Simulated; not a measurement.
**Geometry relaxation, with input and output: C$_{2}$H$_{9}$NSi**

C$_{2}$H$_{9}$NSi, computed with RKS PBE0-D4/def2-SVP.

The input holds or restrains some coordinates. Figures and captions count atoms from 1; the log counts them from 0 in places.

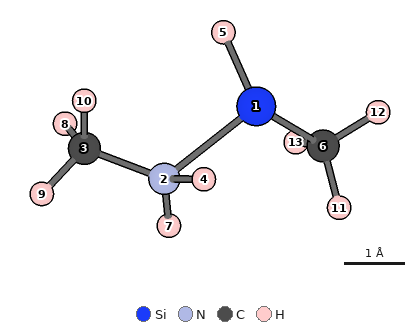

Figure 1. The input geometry (ball-and-stick view, seen at a tilt; atoms are numbered from 1 in the order of the input).

Summary

- outcome: converged under the restraints of the input
- total energy: −11573.5418 eV
- mean-field energy: −11573.3414 eV
- dispersion energy: −0.2005 eV
- SCF solution under orbital rotations: stable
- largest force (length of the vector) at the end, held atoms and coordinates included: 2.138 eV/Å
- dipole moment: 3.37 D
- hardware: 4 threads of Arm Neoverse V2, 23 GiB of memory available, shared host
- wall time: 8 s (CPU time 26 s)
- peak memory: 0.22 GiB

The input
```yaml
crystal:
  periodic: [false, false, false]
  atoms:
    - {symbol: Si, position_ang: [-0.547000, 0.376500, 1.088700]}
    - {symbol: N, position_ang: [0.867700, 0.112300, -0.278200]}
    - {symbol: C, position_ang: [1.736600, -1.036200, -0.209300]}
    - {symbol: H, position_ang: [1.000400, 0.970500, 0.619900]}
    - {symbol: H, position_ang: [-0.891000, -1.025900, 1.394500]}
    - {symbol: C, position_ang: [-1.962600, 0.956500, -0.044400]}
    - {symbol: H, position_ang: [0.705900, 0.421900, -1.230500]}
    - {symbol: H, position_ang: [1.275300, -1.909500, -0.679300]}
    - {symbol: H, position_ang: [2.705100, -0.854000, -0.685100]}
    - {symbol: H, position_ang: [1.901400, -1.265700, 0.842800]}
    - {symbol: H, position_ang: [-1.710700, 1.882800, -0.556100]}
    - {symbol: H, position_ang: [-2.856600, 1.150600, 0.542900]}
    - {symbol: H, position_ang: [-2.224300, 0.220400, -0.805900]}
basis:
  gaussian: {orbitals: def2-SVP}
hamiltonian: {xc: pbe0, dispersion: d4}
relax: {f_tol: 0.04, max_steps: 150, escape_saddle: false, constraints: [{distance: [1, 3]}, {distance: [0, 1]}, {distance: [0, 3]}]}
```

Run as:
```bash
dft run in.yaml --threads 4 --pin off --events-out ev --progress --plain --max-ram 9574MiB
```

Output
```
Functional definition: PBE0
  name "PBE0"
  cite "Adamo & Barone, J. Chem. Phys. 110, 6158 (1999) doi:10.1063/1.478522"
  cite "Perdew, Burke & Ernzerhof, Phys. Rev. Lett. 77, 3865 (1996) doi:10.1103/PhysRevLett.77.3865"
  parent pbe
  parameter a = 0.25
  parameter kappa = 0.804
  parameter beta = 0.06672455060314922
  exchange = (1 - a)*pbe_x(kappa = kappa, mu = beta*pi^2/3) + a*exact_x
  correlation = pbe_c(beta = beta)
1160 factors; integrals over basis functions are off by at most 5.4e-4 eV
mean field evaluation 1: about -11565.4644 eV, gradient 5.7e1 eV
mean field evaluation 2: about -11559.5806 eV, gradient 7.4e1 eV
mean field evaluation 4: about -11573.2293 eV, gradient 3.9e0 eV
mean field evaluation 8: about -11573.2786 eV, gradient 5.4e-2 eV
mean field evaluation 16: about -11573.2786 eV, gradient 2.7e-5 eV
mean field -11573.27859170 eV, -425.3101435949 hartree, gradient 2.7e-5 eV, S^2 0.000000; 0 other end points of the search recorded, 0 dependent functions left out
the calculation of the forces begins
reference -11573.27861992 eV, -425.3101446319 hartree; 21, 21 occupied and 84, 84 virtual orbitals, 1160 factors
relax step   1: F+E_penalty+E_count = -11573.47800328 eV  Δ(F+E_penalty+E_count) = +0.000e0 eV  max|allowed force component| = 7.954e-1 eV/Å  Δτ_max = 0.0000 Å  (25 SCF iters, accepted)
  distance N 1 - H 3 held at 1.249280 Å   reaction = +1.6857e0 eV/Å
  distance Si 0 - N 1 held at 1.984841 Å   reaction = -1.2900e-1 eV/Å
  distance Si 0 - H 3 held at 1.722514 Å   reaction = -5.1950e-1 eV/Å
these checks for a lower state are left out or cut short: starts, cluster_reference, orbital_swaps, neighbouring_geometries, increment
1160 factors; integrals over basis functions are off by at most 6.2e-4 eV
mean field -11573.33182642 eV, -425.3120999350 hartree, gradient 5.3e-5 eV, S^2 0.000000; 0 other end points of the search recorded, 0 dependent functions left out
the calculation of the forces begins
reference -11573.33185468 eV, -425.3121009734 hartree; 21, 21 occupied and 84, 84 virtual orbitals, 1160 factors
relax step   2: F+E_penalty+E_count = -11573.53188920 eV  Δ(F+E_penalty+E_count) = -5.389e-2 eV  max|allowed force component| = 2.373e-1 eV/Å  Δτ_max = 0.0540 Å  (26 SCF iters, accepted)
  distance N 1 - H 3 held at 1.249280 Å   reaction = +1.9208e0 eV/Å
  distance Si 0 - N 1 held at 1.984841 Å   reaction = -1.2638e-1 eV/Å
  distance Si 0 - H 3 held at 1.722514 Å   reaction = -7.9901e-1 eV/Å
these checks for a lower state are left out or cut short: starts, cluster_reference, orbital_swaps, neighbouring_geometries, increment
1160 factors; integrals over basis functions are off by at most 6.5e-4 eV
mean field -11573.34009021 eV, -425.3124036234 hartree, gradient 5.9e-5 eV, S^2 0.000000; 0 other end points of the search recorded, 0 dependent functions left out
the calculation of the forces begins
reference -11573.34011851 eV, -425.3124046636 hartree; 21, 21 occupied and 84, 84 virtual orbitals, 1160 factors
relax step   3: F+E_penalty+E_count = -11573.54059027 eV  Δ(F+E_penalty+E_count) = -8.701e-3 eV  max|allowed force component| = 8.221e-2 eV/Å  Δτ_max = 0.0503 Å  (24 SCF iters, accepted)
  distance N 1 - H 3 held at 1.249280 Å   reaction = +2.0117e0 eV/Å
  distance Si 0 - N 1 held at 1.984841 Å   reaction = -1.0709e-1 eV/Å
  distance Si 0 - H 3 held at 1.722514 Å   reaction = -8.8751e-1 eV/Å
these checks for a lower state are left out or cut short: starts, cluster_reference, orbital_swaps, neighbouring_geometries, increment
1160 factors; integrals over basis functions are off by at most 6.4e-4 eV
mean field -11573.34128782 eV, -425.3124476350 hartree, gradient 5.7e-5 eV, S^2 0.000000; 0 other end points of the search recorded, 0 dependent functions left out
the calculation of the forces begins
reference -11573.34131612 eV, -425.3124486749 hartree; 21, 21 occupied and 84, 84 virtual orbitals, 1160 factors
relax step   4: F+E_penalty+E_count = -11573.54175970 eV  Δ(F+E_penalty+E_count) = -1.169e-3 eV  max|allowed force component| = 5.290e-2 eV/Å  Δτ_max = 0.0159 Å  (25 SCF iters, accepted)
  distance N 1 - H 3 held at 1.249280 Å   reaction = +2.0620e0 eV/Å
  distance Si 0 - N 1 held at 1.984841 Å   reaction = -9.1977e-2 eV/Å
  distance Si 0 - H 3 held at 1.722514 Å   reaction = -9.2385e-1 eV/Å
these checks for a lower state are left out or cut short: starts, cluster_reference, orbital_swaps, neighbouring_geometries, increment
1160 factors; integrals over basis functions are off by at most 6.4e-4 eV
mean field evaluation 32: about -11573.3245 eV, gradient 8.0e-1 eV
mean field -11573.34132802 eV, -425.3124491121 hartree, gradient 5.5e-5 eV, S^2 0.000000; 0 other end points of the search recorded, 0 dependent functions left out
the calculation of the forces begins
reference -11573.34135628 eV, -425.3124501508 hartree; 21, 21 occupied and 84, 84 virtual orbitals, 1160 factors
relax step   5: F+E_penalty+E_count = -11573.54178568 eV  Δ(F+E_penalty+E_count) = -2.598e-5 eV  max|allowed force component| = 2.830e-2 eV/Å  Δτ_max = 0.0151 Å  (25 SCF iters, accepted)
  distance N 1 - H 3 held at 1.249280 Å   reaction = +2.0526e0 eV/Å
  distance Si 0 - N 1 held at 1.984841 Å   reaction = -7.1259e-2 eV/Å
  distance Si 0 - H 3 held at 1.722514 Å   reaction = -9.1514e-1 eV/Å
```

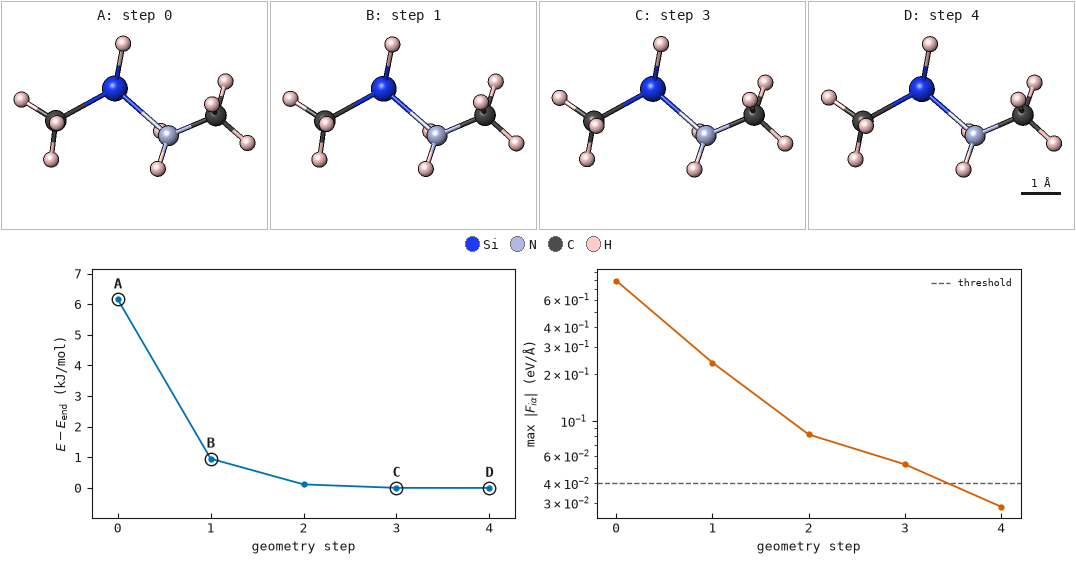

Figure 2. Frames of the restrained relaxation (ball-and-stick view, seen at an oblique angle) above the curves, on which the letters mark them (the first geometry is step 0 here and step 1 in the log).

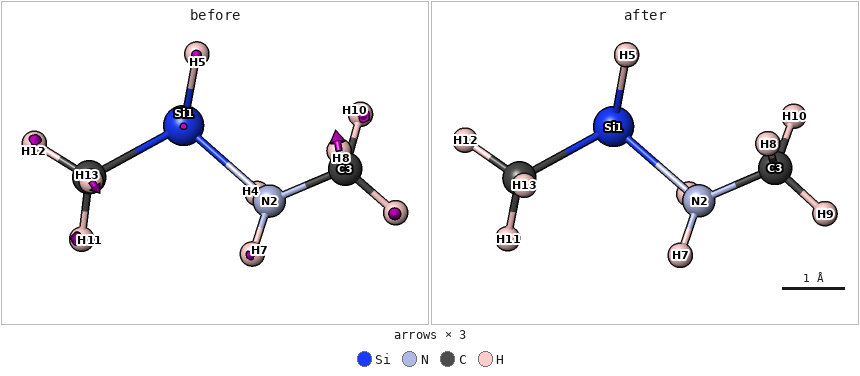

Figure 3. Before (left) and after (right) the restrained relaxation, at one scale (ball-and-stick view, seen at an oblique angle). The pink arrows give the displacements, magnified 3 times. The atom that moves furthest after the best rigid fit is H8 (0.12 Å). Largest moves by element: H 0.12 Å, Si 0.03 Å, N 0.02 Å, C 0.02 Å. Among the contacts that change: Si1–H5 1.476 → 1.525 Å, C3–H10 1.089 → 1.102 Å, Si1–C6 1.904 → 1.909 Å, N2–H7 1.014 → 1.019 Å. Among the angles that change: C3–N2–H7 112.6° → 116.6°, H4–N2–H7 118.8° → 115.0°, N2–Si1–H5 100.5° → 98.1°. The energy falls by 6.15 kJ/mol in 4 geometry steps. Largest force component: 0.8 eV/Å at the start, 0.028 eV/Å at the end. (Atoms are counted from 1 in the order of the input.)

```
1160 factors; integrals over basis functions are off by at most 6.4e-4 eV
mean field -11573.34132802 eV, -425.3124491121 hartree, gradient 5.5e-5 eV, S^2 0.000000; 1 other end points of the search recorded, 0 dependent functions left out
the calculation of the forces begins
reference -11573.34135628 eV, -425.3124501508 hartree; 21, 21 occupied and 84, 84 virtual orbitals, 1160 factors
Total energy: -11573.54181394 eV, -425.3198168339 hartree
Atom 0 at    -0.536212     0.403802     1.093076 Å, force    -0.879238    -0.300338     0.312485 eV/Å
Atom 1 at     0.854600     0.098357    -0.289653 Å, force     0.318333     1.380039     1.419345 eV/Å
Atom 2 at     1.733396    -1.043571    -0.198195 Å, force    -0.000280    -0.020481    -0.016050 eV/Å
Atom 3 at     1.020109     0.956163     0.603362 Å, force     0.534183    -1.105234    -1.750567 eV/Å
Atom 4 at    -0.905982    -1.053239     1.350014 Å, force     0.016203     0.007946     0.003077 eV/Å
Atom 5 at    -1.954448     0.966684    -0.054734 Å, force     0.005612     0.025323    -0.015516 eV/Å
Atom 6 at     0.690452     0.473614    -1.222976 Å, force     0.010823     0.018035     0.028302 eV/Å
Atom 7 at     1.234446    -1.954182    -0.572049 Å, force     0.009708     0.000391     0.003888 eV/Å
Atom 8 at     2.676683    -0.894827    -0.747660 Å, force    -0.002630    -0.007540     0.007222 eV/Å
Atom 9 at     1.977107    -1.220543     0.861988 Å, force    -0.004583     0.014099    -0.006559 eV/Å
Atom 10 at    -1.753693     1.953893    -0.503104 Å, force    -0.005596    -0.021678     0.016225 eV/Å
Atom 11 at    -2.876744     1.071669     0.541039 Å, force    -0.003653     0.005332    -0.005767 eV/Å
Atom 12 at    -2.159513     0.242378    -0.861110 Å, force     0.001117     0.004105     0.003913 eV/Å
Dipole moment:     0.373594    -0.127718    -0.581066 e Å
```

Trajectory as extended XYZ (Å, eV, eV/Å), 5 frames, from step=1 to step=5
```
13
Properties=species:S:1:pos:R:3:forces:R:3 step=1 energy=-11573.47800
Si   -0.5470    0.3765    1.0887   -0.5094   0.6335   0.2568
N     0.8677    0.1123   -0.2782    0.1141   0.9399   1.1288
C     1.7366   -1.0362   -0.2093   -0.0181   0.2786   0.0912
H     1.0004    0.9705    0.6199    0.5687  -0.9945  -1.5892
H    -0.8910   -1.0259    1.3945   -0.1775  -0.7716   0.0490
C    -1.9626    0.9565   -0.0444    0.3504  -0.2819   0.0139
H     0.7059    0.4219   -1.2305   -0.1787   0.3926  -0.1091
H     1.2753   -1.9095   -0.6793   -0.1819  -0.2621  -0.0605
H     2.7051   -0.8540   -0.6851    0.2526   0.0412  -0.0804
H     1.9014   -1.2657    0.8428    0.1649  -0.2108   0.3824
H    -1.7107    1.8828   -0.5561    0.1313   0.4698  -0.1418
H    -2.8566    1.1506    0.5429   -0.4147   0.1052   0.3211
H    -2.2243    0.2204   -0.8059   -0.1018  -0.3399  -0.2621
13
Properties=species:S:1:pos:R:3:forces:R:3 step=2 energy=-11573.53189
Si   -0.5434    0.3966    1.0956   -0.7507  -0.1013   0.2940
N     0.8534    0.1038   -0.2838    0.3403   1.1588   1.2805
C     1.7375   -1.0377   -0.1991   -0.0312   0.0935   0.0174
H     1.0067    0.9667    0.6065    0.5610  -1.0770  -1.7373
H    -0.8934   -1.0480    1.3502   -0.0630  -0.2373   0.0594
C    -1.9591    0.9611   -0.0480    0.0915  -0.0256  -0.0435
H     0.6833    0.4370   -1.2314   -0.0488   0.1850   0.0540
H     1.2625   -1.9323   -0.6320   -0.0378  -0.0545   0.0151
H     2.6983   -0.8627   -0.7062    0.0443   0.0061  -0.0143
H     1.9411   -1.2534    0.8593    0.0205  -0.0143   0.0776
H    -1.7172    1.9168   -0.5338   -0.0053   0.1087  -0.0276
H    -2.8657    1.1294    0.5496   -0.1087   0.0270   0.0696
H    -2.2037    0.2231   -0.8269   -0.0120  -0.0689  -0.0448
13
Properties=species:S:1:pos:R:3:forces:R:3 step=3 energy=-11573.54059
Si   -0.5401    0.3936    1.0933   -0.8444  -0.3091   0.3270
N     0.8478    0.0956   -0.2940    0.3595   1.3131   1.3541
C     1.7370   -1.0409   -0.1972   -0.0181  -0.0064   0.0015
H     1.0073    0.9612    0.5926    0.5526  -1.1213  -1.7251
H    -0.8993   -1.0676    1.3571   -0.0041   0.0517  -0.0268
C    -1.9544    0.9684   -0.0527   -0.0510   0.0371  -0.0147
H     0.6822    0.4573   -1.2334   -0.0056   0.0274   0.0700
H     1.2503   -1.9530   -0.5878    0.0356   0.0463   0.0259
H     2.6893   -0.8793   -0.7294   -0.0415  -0.0134   0.0154
H     1.9652   -1.2262    0.8663   -0.0175   0.0311  -0.0442
H    -1.7365    1.9522   -0.5051   -0.0112  -0.0822   0.0299
H    -2.8744    1.0964    0.5456    0.0441  -0.0151  -0.0413
H    -2.1742    0.2426   -0.8555    0.0016   0.0407   0.0284
13
Properties=species:S:1:pos:R:3:forces:R:3 step=4 energy=-11573.54176
Si   -0.5376    0.3964    1.0933   -0.8946  -0.3398   0.3179
N     0.8483    0.0923   -0.2947    0.3506   1.3944   1.3916
C     1.7375   -1.0425   -0.1969   -0.0165  -0.0022   0.0094
H     1.0117    0.9576    0.5915    0.5483  -1.1379  -1.7419
H    -0.9069   -1.0631    1.3450    0.0149   0.0283   0.0079
C    -1.9552    0.9678   -0.0512   -0.0194   0.0469  -0.0133
H     0.6835    0.4631   -1.2299    0.0027   0.0078   0.0298
H     1.2489   -1.9585   -0.5730    0.0155   0.0219   0.0104
H     2.6847   -0.8867   -0.7384   -0.0203  -0.0037   0.0059
H     1.9738   -1.2150    0.8663   -0.0048   0.0101  -0.0243
H    -1.7409    1.9541   -0.4961   -0.0155  -0.0304   0.0042
H    -2.8774    1.0864    0.5440    0.0301  -0.0089  -0.0159
H    -2.1700    0.2482   -0.8599    0.0090   0.0136   0.0185
13
Properties=species:S:1:pos:R:3:forces:R:3 step=5 energy=-11573.54179
Si   -0.5362    0.4038    1.0931   -0.8792  -0.3003   0.3125
N     0.8546    0.0984   -0.2897    0.3183   1.3800   1.4193
C     1.7334   -1.0436   -0.1982   -0.0003  -0.0205  -0.0160
H     1.0201    0.9562    0.6034    0.5342  -1.1052  -1.7506
H    -0.9060   -1.0532    1.3500    0.0162   0.0079   0.0031
C    -1.9544    0.9667   -0.0547    0.0056   0.0253  -0.0155
H     0.6905    0.4736   -1.2230    0.0108   0.0180   0.0283
H     1.2344   -1.9542   -0.5720    0.0097   0.0004   0.0039
H     2.6767   -0.8948   -0.7477   -0.0026  -0.0075   0.0072
H     1.9771   -1.2205    0.8620   -0.0046   0.0141  -0.0066
H    -1.7537    1.9539   -0.5031   -0.0056  -0.0217   0.0162
H    -2.8767    1.0717    0.5410   -0.0037   0.0053  -0.0058
H    -2.1595    0.2424   -0.8611    0.0011   0.0041   0.0039
```

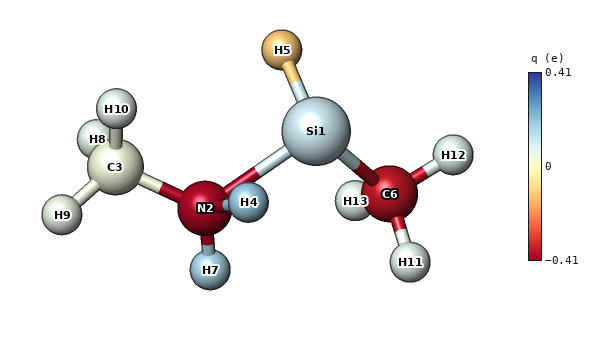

Figure 4. Mulliken charges, as the colour of each atom (ball-and-stick view, seen at a tilt; atoms are numbered from 1 in the order of the input). By element: Si +0.11, N −0.39, C −0.37 to +0.04 and H −0.11 to +0.19 e.
